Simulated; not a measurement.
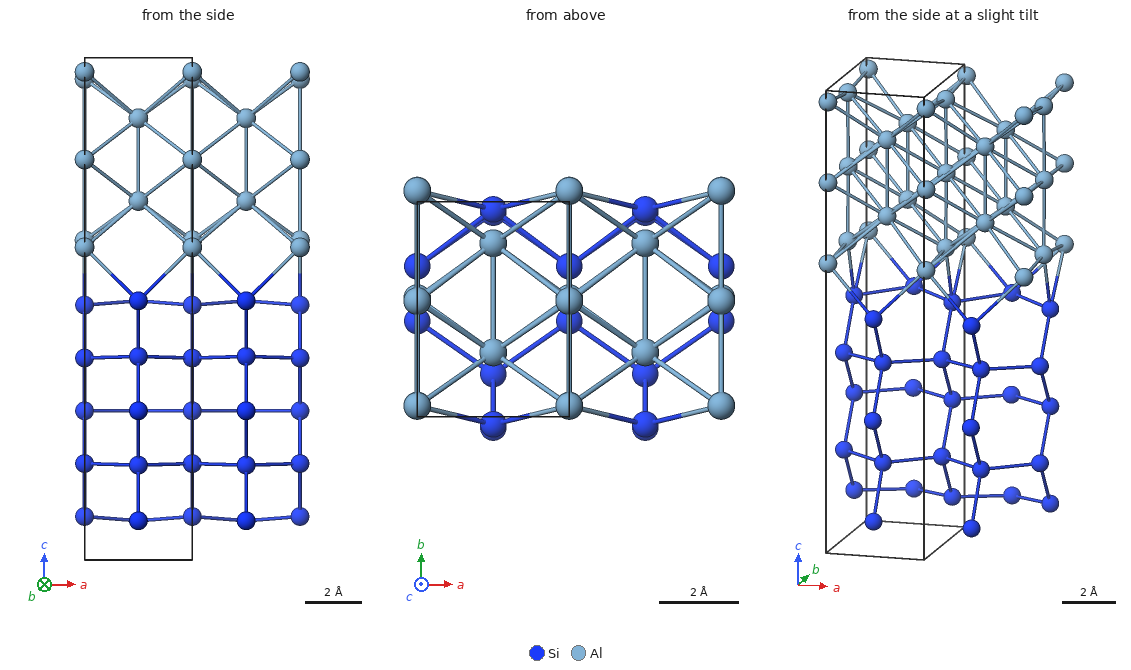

A ball-and-stick picture of a periodic stack of two materials, seen from the side, from above and from the side at a slight tilt; the box is the simulation cell in a reduced setting, and 2×1 cells are drawn in the plane (a layer on the cell's face shows at both ends).

**What does the stack consist of?**

Si (1 1 0) (Fd-3m, 10 atoms) and Al (1 1 0) (Fm-3m, 10 atoms).

**Give the in-plane cell and the period of the stack.**

The in-plane vectors are 3.87 and 5.47 Å long, those of Si, to which Al is strained; the stack repeats after 18.0 Å.

The atoms and the stacking vector were relaxed with DFT PBE, scalar-relativistic, plane waves, PAW, the in-plane cell held. The two parents, named as they started, are listed structures, not always the stable forms, and thin layers can change their stacking on relaxation.

The PBE cell relaxation behind this (20 atoms in its input) took 12 min (wall time) on 4 threads of Arm Neoverse V1, with a peak memory of 1.4 GiB. The host was shared with other jobs. The program was a development build.
